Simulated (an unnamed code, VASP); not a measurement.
## EuO: VASP beside the unnamed code

Wanted: the spread between two codes on one cell, functional and k mesh.

Main program and level: unnamed code; plane waves, with VASP 6.6.1 beside it; single point at PBEsol.

## (1) Starting point

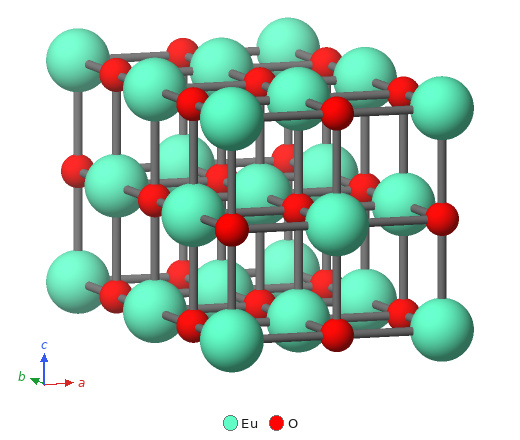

The cell as given, slightly off an axis (europium green, oxygen red). 1×2×1 cells are drawn. This picture shows the conventional cell, with its axes. Some periodic images of atoms are drawn too.

Coordinates:

```cif
data_structure
_symmetry_space_group_name_H-M 'Fm-3m'
_symmetry_Int_Tables_number 225
_cell_length_a 5.1439
_cell_length_b 5.1439
_cell_length_c 5.1439
_cell_angle_alpha 90.000
_cell_angle_beta 90.000
_cell_angle_gamma 90.000
_cell_volume 136.11
loop_
_atom_site_label
_atom_site_type_symbol
_atom_site_symmetry_multiplicity
_atom_site_Wyckoff_symbol
_atom_site_fract_x
_atom_site_fract_y
_atom_site_fract_z
_atom_site_occupancy
Eu1 Eu 4 a 0.00000 0.00000 0.00000 1
O1 O 4 b 0.50000 0.00000 0.00000 1
```

## (2) VASP: single point, PBEsol

A single point gives forces, pressure and levels at one fixed geometry, so differences don't come from the geometry; what else differs is listed under the comparison.

Lines of VASP's logs that name or quote its potential files are left out.

INCAR

```
SYSTEM = EuO
PREC = Accurate
ENCUT = 520
EDIFF = 1E-05
NELM = 150
ISMEAR = 0
SIGMA = 0.05
LREAL = .FALSE.
ALGO = Normal
GGA = PS
NBANDS = 23
ISPIN = 2
MAGMOM = 7 0
LMAXMIX = 6
AMIX = 0.2
BMIX = 1E-04
AMIX_MAG = 0.8
BMIX_MAG = 1E-04
LORBIT = 11
LWAVE = .FALSE.
LCHARG = .FALSE.
KPAR = 4
```

POSCAR

```
EuO
1.0
    0.0000000000      2.5719500000      2.5719500000
    2.5719500000      0.0000000000      2.5719500000
    2.5719500000      2.5719500000      0.0000000000
Eu O
1 1
Direct
    0.0000000000      0.0000000000      0.0000000000
    0.5000000000      0.5000000000      0.5000000000
```

KPOINTS

```
Automatic mesh
0
Gamma
8 8 8
0 0 0
```

PAW data sets: Eu and O (PBE family, release 64).

Started as:

```console
$ mpirun -np 4 vasp_std
```

Numbers of over 12 decimals in the logs are rounded to 6 here.

Log:

```text
[banner, memory and clock lines left out]
running    4 mpi-ranks, on    1 nodes
 distrk:  each k-point on    1 cores,    4 groups
 distr:  one band on    1 cores,    1 groups

 POSCAR found type information on POSCAR EuO
 POSCAR found :  2 types and       2 ions
|                                                                             |
|               ----> ADVICE to this user running VASP <----                  |
|                                                                             |
|     You enforced a specific xc type in the INCAR file but a different       |
|     [... a line on the potential file left out ...]
|     I HOPE YOU KNOW WHAT YOU ARE DOING!                                     |
|                                                                             |

 LDA part: xc-table for (Slater+PW92), standard interpolation
 POSCAR, INCAR and KPOINTS ok, starting setup
 FFT: planning ... GRIDC
 FFT: planning ... GRID_SOFT
 FFT: planning ... GRID
 WAVECAR not read
 entering main loop
       N       E                     dE             d eps       ncg     rms          rms(c)
DAV:   1     0.143258142586E+03    0.14326E+03   -0.89272E+03  3772   0.477E+03
DAV:   2    -0.329061105112E+01   -0.14655E+03   -0.12733E+03  3737   0.410E+02
DAV:   3    -0.192399933367E+02   -0.15949E+02   -0.15554E+02  3698   0.106E+02
DAV:   4    -0.214789687276E+02   -0.22390E+01   -0.22145E+01  5011   0.241E+01
DAV:   5    -0.215310859898E+02   -0.52117E-01   -0.52088E-01  3964   0.547E+00    0.301E+01
DAV:   6    -0.228389072406E+02   -0.13078E+01   -0.38351E+00  4269   0.316E+01    0.214E+01
DAV:   7    -0.227276173685E+02    0.11129E+00   -0.10418E+00  3866   0.137E+01    0.160E+01
DAV:   8    -0.226997942205E+02    0.27823E-01   -0.18053E-01  4504   0.563E+00    0.122E+01
DAV:   9    -0.227095263829E+02   -0.97322E-02   -0.29548E-01  3656   0.101E+01    0.654E+00
DAV:  10    -0.226764238514E+02    0.33103E-01   -0.20706E-01  3866   0.836E+00    0.835E-01
DAV:  11    -0.226774425699E+02   -0.10187E-02   -0.80032E-03  4367   0.756E-01    0.545E-01
DAV:  12    -0.226773825677E+02    0.60002E-04   -0.57756E-04  4820   0.200E-01    0.569E-01
DAV:  13    -0.226774691818E+02   -0.86614E-04   -0.23030E-04  3663   0.273E-01    0.571E-01
DAV:  14    -0.226772151637E+02    0.25402E-03   -0.18453E-04  3888   0.214E-01    0.300E-01
DAV:  15    -0.226770691166E+02    0.14605E-03   -0.44042E-04  3827   0.340E-01    0.126E-01
DAV:  16    -0.226770639885E+02    0.51281E-05   -0.76077E-05  4129   0.106E-01
   1 F= -.22677064E+02 E0= -.22676344E+02  d E =-.143929E-02  mag=     6.9691
```

OUTCAR, selected parts (step 2):

```text
ion  position               nearest neighbor table
   1  0.000  0.000  0.000-   2 2.57   2 2.57   2 2.57   2 2.57   2 2.57   2 2.57
   2  0.500  0.500  0.500-   1 2.57   1 2.57   1 2.57   1 2.57   1 2.57   1 2.57

  LATTYP: Found a face centered cubic cell.
 ALAT       =     5.1439000000

 Subroutine GETGRP returns: Found 48 space group operations
 (whereof 48 operations were pure point group operations)

The static configuration has the point symmetry O_h .

 Found     29 irreducible k-points:

   k-points           NKPTS =     29   k-points in BZ     NKDIM =     29   number of bands    NBANDS=     23

   dimension x,y,z NGX =    28 NGY =   28 NGZ =   28
   dimension x,y,z NGXF=    56 NGYF=   56 NGZF=   56

   ENCUT  =  520.0 eV  38.22 Ry    6.18 a.u.   6.76  6.76  6.76*2*pi/ulx,y,z

   NELECT =      23.0000    total number of electrons

 k-points in reciprocal lattice and weights: Automatic mesh
   0.00000000  0.00000000  0.00000000       0.002
   0.12500000  0.00000000  0.00000000       0.016
   0.25000000  0.00000000  0.00000000       0.016
   0.37500000  0.00000000  0.00000000       0.016
   0.50000000  0.00000000  0.00000000       0.008
   0.12500000  0.12500000  0.00000000       0.012
   0.25000000  0.12500000  0.00000000       0.047
   0.37500000  0.12500000  0.00000000       0.047
   0.50000000  0.12500000  0.00000000       0.047
[...]
-0.37500000  0.50000000  0.12500000       0.023
  -0.25000000  0.50000000  0.25000000       0.012

 average (electrostatic) potential at core
       1 -38.1933       2 -71.5248

 E-fermi :   4.5198

 spin component 1
 k-point     1 :       0.0000    0.0000    0.0000
  band No.  band energies     occupation
    ...
      9       3.8690      1.00000
     10       4.0121      1.00000
     11       4.2960      1.00000
     12       4.2960      1.00000
     13       4.2960      1.00000
     14       4.5854      0.03188
     15       4.5854      0.03188
     16       4.5854      0.03188
     17       6.0813      0.00000
     18       6.0813      0.00000
    ...

 k-point     2 :       0.1250    0.0000    0.0000
  band No.  band energies     occupation
    ...
     11       4.2354      1.00000
     12       4.2972      1.00000
     13       4.3902      0.99988
     14       4.4899      0.80149
     15       4.4899      0.80149
     16       4.8721      0.00000
     17       6.1358      0.00000
     18       6.4505      0.00000
     19       6.4505      0.00000
     20       8.7947      0.00000
    ...

 k-point     3 :       0.2500    0.0000    0.0000
  band No.  band energies     occupation
    ...
     11       4.1351      1.00000
     12       4.3002      1.00000
     13       4.3027      1.00000
     14       4.3506      1.00000
     15       4.3506      1.00000
     16       6.2905      0.00000
     17       6.4909      0.00000
     18       7.3536      0.00000
     19       7.3536      0.00000
     20       9.9400      0.00000
    ...

 k-point     4 :       0.3750    0.0000    0.0000
  band No.  band energies     occupation
    ...
     11       4.0684      1.00000
     12       4.2582      1.00000
     13       4.2716      1.00000
     14       4.2716      1.00000
     15       4.3032      1.00000
     16       6.5741      0.00000
     17       8.2355      0.00000
     18       8.3655      0.00000
     19       8.3655      0.00000
     20      11.2894      0.00000
    ...

 k-point     5 :       0.5000    0.0000    0.0000
  band No.  band energies     occupation
    ...
     11       4.0465      1.00000
     12       4.2483      1.00000
     13       4.2483      1.00000
     14       4.2546      1.00000
     15       4.3045      1.00000
     16       6.7309      0.00000
     17       8.8355      0.00000
     18       8.8355      0.00000
     19       9.1400      0.00000
     20      12.1169      0.00000
    ...

 k-point     6 :       0.1250    0.1250    0.0000
  band No.  band energies     occupation
    ...
      9       3.8311      1.00000
     10       4.2346      1.00000
     11       4.2346      1.00000
     12       4.2574      1.00000
     13       4.4027      0.99954
     14       4.5213      0.48305
     15       4.5213      0.48305
     16       4.8545      0.00000
     17       5.5572      0.00000
     18       6.8484      0.00000
    ...

  Total       -1.9463088     -1.9463088     -1.9463088     -0.0000000      0.0000000     -0.0000000
  in kB      -91.6441546    -91.6441546    -91.6441546     -0.0000000      0.0000000     -0.0000000
  external PRESSURE =     -91.6441546 kB  Pullay stress =       0.0000000 kB

  energy-cutoff  :      520.00
  volume of cell :       34.03
      direct lattice vectors                 reciprocal lattice vectors
     0.000000000  2.571950000  2.571950000    -0.194405023  0.194405023  0.194405023
     2.571950000  0.000000000  2.571950000     0.194405023 -0.194405023  0.194405023
     2.571950000  2.571950000  0.000000000     0.194405023  0.194405023 -0.194405023

 POSITION                                       TOTAL-FORCE (eV/Angst)
 -----------------------------------------------------------------------------------
      0.00000      0.00000      0.00000         0.000000     -0.000000      0.000000
      2.57195      2.57195      2.57195        -0.000000      0.000000     -0.000000
 -----------------------------------------------------------------------------------
    total drift:                                0.000000      0.000000      0.000000

  FREE ENERGIE OF THE ION-ELECTRON SYSTEM (eV)
  ---------------------------------------------------
  free  energy   TOTEN  =       -22.6770639885 eV

  energy  without entropy=      -22.6756246955  energy(sigma->0) =      -22.67634434

 total charge
# of ion       s       p       d       f       tot
--------------------------------------------------
    1        2.026   5.731   0.396   6.604  14.757
    2        1.550   3.368   0.000   0.000   4.918
--------------------------------------------------
tot          3.576   9.099   0.396   6.604  19.675

 magnetization (x)
# of ion       s       p       d       f       tot
--------------------------------------------------
    1       -0.009  -0.094   0.144   6.553   6.593
    2       -0.004  -0.097   0.000   0.000  -0.102
--------------------------------------------------
tot         -0.014  -0.191   0.144   6.553   6.492

[... 6 further parts left out ...]
```

The run ends at a pressure of -9.16 GPa.

## (3) the unnamed code: single point, PBEsol

The unnamed code runs on its default PAW (the set named soft_2) files.

The same cell, functional, mesh and smearing now go to the unnamed code, which takes its cutoff from its data sets.

input.yaml

```yaml
crystal:
  lattice:
    - [0.0, 2.57195, 2.57195]
    - [2.57195, 0.0, 2.57195]
    - [2.57195, 2.57195, 0.0]
  atoms:
    - { symbol: Eu, position: [0.0, 0.0, 0.0], spin: 7.0 }
    - { symbol: O, position: [0.5, 0.5, 0.5] }
hamiltonian:
  xc: pbesol
  pseudopotentials: { kind: paw }
magnetization:
  spin_polarized: true
kpoints:
  mp_grid: { grid: [8, 8, 8] }
scf:
  occupations: { method: gaussian, width: 0.05 }
  n_extra_bands: 9
output:
  forces: true
  stress: true
  eigenvalues: true
```

Started as:

```console
$ dft run input.yaml --threads 2 --pin off --max-ram 4608MiB --backend cpu --events-out ev --progress --plain --runs-dir out
```

Log:

```text
scf.n_extra_bands = 9 over 12 filled bands (N_el = 23.0): the run solves 21 bands
Engine: dft, aarch64-unknown-linux-gnu
Pseudopotentials: kind: paw
Pseudopotential: Eu, paw, valence charge 17, recommended cutoff 420 eV (normal), Eu.paw
Pseudopotential: O, paw, valence charge 6, recommended cutoff 420 eV (normal), O.paw
Functional definition: PBEsol
  exchange = pbesol_x
  correlation = pbesol_c
Crystal: 2 atoms, lattice volume = 34.027 Å³
Basis set: ecut = 420 eV, 645 PW (Γ), exchange–correlation on 50×50×50 points (8 copies of the dense FFT grid, shifted against one another)
Bands: 21, of which v1, the nominal top of the filled ones, is band 12 counted from 1 (11 counted from 0)
Symmetry: 48 space group operations
Space group: Fm-3m (ITA 225), of the structure as read, at distance tolerance 3.2e-5 Å
Magnetic group: BNS 225.116 (UNI 1618), of the structure as read, at distance tolerance 3.2e-5 Å
k-points: 29 of 512
Non-local potential: Eu, projectors of the file, l = 0: 3, l = 1: 2, l = 2: 2, l = 3: 3
Non-local potential: O, projectors of the file, l = 0: 2, l = 1: 2, l = 2: 1
PAW form: soft (Blöchl's): semilocal exchange-correlation on the pseudo side does not see the compensation charge
PAW frozen core: Eu, regenerated for the run's functional, and the local potential with it (the file was generated under x = pbe(κ = 0.804, μ = 0.219515), c = pbe(β = 0.066725))
PAW frozen core: O, regenerated for the run's functional, and the local potential with it (the file was generated under x = pbe(κ = 0.804, μ = 0.219515), c = pbe(β = 0.066725))
PAW one-centre angular grid: Eu, 590 points (default); XC on 64 Gauss nodes
PAW one-centre angular grid: O, 110 points (default); XC on 64 Gauss nodes
Initial density: superposition of atomic densities (chi_scale 0.1, normalization cell)
Starting moments: Σ|m| = 7 μB on 1 of 2 sites
Initial wavefunctions: pseudopotential atomic-orbital guess
Functional: x = pbesol(κ = 0.804, μ = 0.123457), c = pbesol(β = 0.046)
SCF iter   1: F=—  HF=-9228.972335 eV  |F-HF|=—  |Δ(HF+E_count)|=         —  Δρ=6.11e-2 (↑5.87e-2 ↓6.11e-2)  dr2=4.97e0  dr2_m=2.32e-1  M=6.822 μB ∫|m|=6.896 μB  β_m=0.30  ethr=3.10e-3  ⟨swp⟩=5.7  Hψ=5031  notcnv=0  defer=3
Mixer restart at iter 1: flushing history
preconditioner: auto → Kerker (q_TF=auto, 2.556 Å⁻¹)  [metal: Δε(μ)=0.001 eV  Ē_g=14.047 eV  σ=0.050 eV  W_gap=0.01  n_scr=14 (ndim 8)  ℏωp=29.2 eV  f_vac=0.000  D(μ)=5.51/eV (n_scr^D=88)]
spin=Collinear: Kerker preconditioning applied to the charge; magnetization (m = ρ↑ − ρ↓) channel mixes plain (no charge-response kernel on spin).
SCF iter   2: F=—  HF=-9228.208381 eV  |F-HF|=—  |Δ(HF+E_count)|=   7.64e-1  Δρ=3.14e-2 (↑3.14e-2 ↓3.11e-2)  dr2=1.23e0  dr2_m=1.27e-1  M=6.821 μB ∫|m|=6.929 μB  β_m=0.43  ethr=3.10e-3  ⟨swp⟩=2.1  Hψ=2529  notcnv=0  defer=110
SCF iter   3: F=—  HF=-9228.192918 eV  |F-HF|=—  |Δ(HF+E_count)|=   1.55e-2  Δρ=1.96e-2 (↑1.96e-2 ↓1.35e-2)  dr2=1.66e-1  dr2_m=3.37e-2  M=6.842 μB ∫|m|=6.991 μB  β_m=0.72  ethr=3.10e-3  ⟨swp⟩=2.6  Hψ=2263  notcnv=0  defer=117
SCF iter   4: F=—  HF=-9228.419928 eV  |F-HF|=—  |Δ(HF+E_count)|=         —  Δρ=8.82e-3 (↑8.82e-3 ↓3.97e-3)  dr2=4.73e-2  dr2_m=3.61e-3  M=6.908 μB ∫|m|=7.091 μB  β_m=0.72  ethr=7.21e-4  ⟨swp⟩=2.9  Hψ=2478  notcnv=0  defer=115
Mixer restart at iter 4: flushing history
SCF iter   5: F=—  HF=-9228.443766 eV  |F-HF|=—  |Δ(HF+E_count)|=   2.38e-2  Δρ=4.85e-3 (↑4.85e-3 ↓2.30e-3)  dr2=1.72e-2  dr2_m=9.86e-4  M=6.939 μB ∫|m|=7.124 μB  β_m=0.86  ethr=2.05e-4  ⟨swp⟩=3.2  Hψ=2500  notcnv=0  defer=117
SCF iter   6: F=—  HF=-9228.463000 eV  |F-HF|=—  |Δ(HF+E_count)|=   1.92e-2  Δρ=2.70e-3 (↑2.70e-3 ↓1.49e-3)  dr2=5.31e-3  dr2_m=3.98e-4  M=6.967 μB ∫|m|=7.162 μB  β_m=0.84  ethr=7.47e-5  ⟨swp⟩=2.0  Hψ=2274  notcnv=0  defer=117
SCF iter   7: F=—  HF=-9228.464106 eV  |F-HF|=—  |Δ(HF+E_count)|=   1.11e-3  Δρ=1.80e-3 (↑1.80e-3 ↓7.48e-4)  dr2=8.78e-4  dr2_m=2.13e-4  M=6.977 μB ∫|m|=7.175 μB  β_m=0.72  ethr=2.31e-5  ⟨swp⟩=2.3  Hψ=2605  notcnv=0  defer=117
SCF iter   8: F=—  HF=-9228.464270 eV  |F-HF|=—  |Δ(HF+E_count)|=   1.64e-4  Δρ=3.86e-4 (↑3.84e-4 ↓3.86e-4)  dr2=1.33e-4  dr2_m=7.21e-6  M=6.976 μB ∫|m|=7.175 μB  β_m=0.86  ethr=3.82e-6  ⟨swp⟩=2.0  Hψ=2110  notcnv=0  defer=117
SCF iter   9: F=—  HF=-9228.464399 eV  |F-HF|=—  |Δ(HF+E_count)|=   1.29e-4  Δρ=1.04e-4 (↑9.28e-5 ↓1.04e-4)  dr2=1.29e-5  dr2_m=3.15e-7  M=6.975 μB ∫|m|=7.175 μB  β_m=0.93  ethr=5.79e-7  ⟨swp⟩=2.6  Hψ=1794  notcnv=0  defer=117
SCF iter  10: F=—  HF=-9228.466563 eV  |F-HF|=—  |Δ(HF+E_count)|=   2.16e-3  Δρ=6.36e-5 (↑6.36e-5 ↓2.02e-5)  dr2=9.15e-7  dr2_m=3.84e-7  M=6.976 μB ∫|m|=7.176 μB  β_m=0.97  ethr=5.59e-8  ⟨swp⟩=2.1  Hψ=1642  notcnv=0  defer=117
SCF iter  11: F=—  HF=-9228.466564 eV  |F-HF|=—  |Δ(HF+E_count)|=   1.47e-6  Δρ=1.41e-5 (↑1.41e-5 ↓4.17e-6)  dr2=5.07e-8  dr2_m=1.73e-8  M=6.976 μB ∫|m|=7.176 μB  β_m=0.98  ethr=3.98e-9  ⟨swp⟩=2.0  Hψ=1887  notcnv=0  defer=117
SCF iter  12: F=-9228.466564 eV  HF=-9228.466564 eV  |F-HF|=2.10e-9  |Δ(HF+E_count)|=   6.20e-8  Δρ=3.36e-6 (↑3.36e-6 ↓1.61e-6)  dr2=4.43e-9  dr2_m=1.06e-9  M=6.976 μB ∫|m|=7.176 μB  ethr=2.20e-10  ⟨swp⟩=9.1  Hψ=5759  notcnv=0
SCF 1 converged in 12 iterations: F = -9228.466564 eV  dr2 = 4.43e-9
  greatest PAW one-centre occupation: 1.000 electrons in one spin orbital (limit 2), on the Eu atom at site 0 (counted from 0), in its partial waves of l = 0
SCF converged after 12 iterations
Magnetization: 6.9756 μB (14.9878 up, 8.0122 down)
Absolute magnetization: 7.1762 μB (∫|ρ↑−ρ↓|, with the PAW one-centre terms)
Spin contamination: 0.0149 ħ² per cell (⟨S²⟩ above its minimum at these occupations)
Per-site moments (μB) at R_I (Å): [(6.610254, 1.060929), (-0.082387, 1.060929)]
Free energy (F): -9228.466564 eV
Harris-Foulkes:  -9228.466564 eV  (|F-HF|=2.10e-9)
Internal energy: -9228.465181 eV  (E = F + TS)
E sigma→0 (E₀):  -9228.465873 eV
Entropy (-TS):   -0.001383 eV (-0.692 meV/atom)
Fermi energy:    13.871317 eV
--- Per-component energies (eV) ---
  E_band       = 58.652086
  E_kinetic    = 529.694722
  E_local      = -1948.970439  (includes V_loc(G=0)·N_el)
  E_nonlocal   = 516.916278
  E_hartree    = 757.155020
  E_xc         = -251.623346
  E_vxc        = -299.547724  (∫ρ·V_xc dr)
  E_paw        = -6435.467009  (= ΣΔE_a)
  E_vpaw       = -253.755779  (= ΣTr[D̂ρ^β])
  E_aug_tail   = 0.002392  (compensation charges beyond the density's cutoff)
  E_ewald      = -2396.794917
  E_core_change = 0.622119  (= ΣΔE_core)
  E_smearing   = -0.001383  (= −TS)
  E_closure    = 0.000000  (closes the sum)
  Σ components = -9228.466564   (vs F -9228.466564, Δ=0.00e0)
--- Forces (eV/Å), atoms counted from 1 ---
  atom   1  Eu    -0.00000000     0.00000000     0.00000000
  atom   2  O      0.00000000     0.00000000     0.00000000
  max |Σ_I F_I| component: 1.75e-29 eV/Å
--- Stress (GPa, compression-positive) ---
       -9.106457      -0.000000       0.000000
       -0.000000      -9.106457       0.000000
        0.000000       0.000000      -9.106457
  P = ⅓ Tr σ = -9.1065 GPa (-91.065 kbar)
--- Band table (eV; the first three rows and the last of 58) ---
  k-point 0 ↑: bands = [... 8 lower, 13.2193, 13.4157, 13.6364, 13.6364, 13.6364, 13.9343, 13.9343, 13.9343, ... 5 higher]
  k-point 1 ↑: bands = [... 8 lower, 13.2013, 13.5770, 13.5770, 13.6377, 13.7462, 13.8389, 13.8389, 14.2671, ... 5 higher]
  k-point 2 ↑: bands = [... 8 lower, 13.2054, 13.4778, 13.4778, 13.6406, 13.6513, 13.6986, 13.6986, 15.6783, ... 5 higher]
  k-point 28 ↓: bands = [... 8 lower, 16.1472, 16.1472, 18.0436, 18.0436, 18.1623, 18.2335, 18.2391, 18.6512, ... 5 higher]
```

Run time: 4.6 s. Hardware: 2 threads of Arm Neoverse N1, shared host; peak memory 0.34 GiB; 8.1 s of CPU time.

In the SCF lines HF is the Harris–Foulkes energy and dr2 the Hartree energy of the density residual, in eV; the loop may stop once dr2 is under the threshold and the program's other checks hold. Hψ counts applications of the Hamiltonian.

The run ends at a pressure of -9.11 GPa.

## (4) Side by side

Known differences besides the PAW data sets themselves: the cutoff is 420 eV in the unnamed code and 520 eV in VASP; the unnamed code makes its cores anew for this functional, VASP keeps those of its PBE data sets; VASP leaves aspherical gradient terms in its spheres out (LASPH is not set), the unnamed code keeps them; site moments are counted in spheres of each program's own size. Total energies have different zeros and are not compared.

The two programs side by side:

```
          quantity  unnamed  VASP  difference
    pressure (GPa)   -9.11  -9.16       +0.06
 total moment (μB)    6.98   6.97       +0.01
moment on Eu1 (μB)    6.61   6.59       +0.02
 moment on O2 (μB)   -0.08  -0.10       +0.02
```

The unnamed code's pressure holds a Pulay correction of 0.46 GPa; VASP's holds none.

## (5) What came out

| Item | Value |
| --- | --- |
| difference in moment on O2 (single point, PBEsol) | 0.020 μB |

In words: The difference in moment on O2 is 0.020 μB (single point, PBEsol). How closely two codes agree says nothing of how well the functional describes the real material.

[Lines on the potential files, build, host, timing and source positions are cut from VASP's logs without a mark.]

[Logs are printed without paths, hosts, clocks, repeated set-up lines and the standing remarks that a program may print on its own settings, such as how far it seeks lower states.]

[Hosts, paths, dates, database ids (printed as entryN), source tags and the programs' standing remarks are cut or masked in the printed files.]
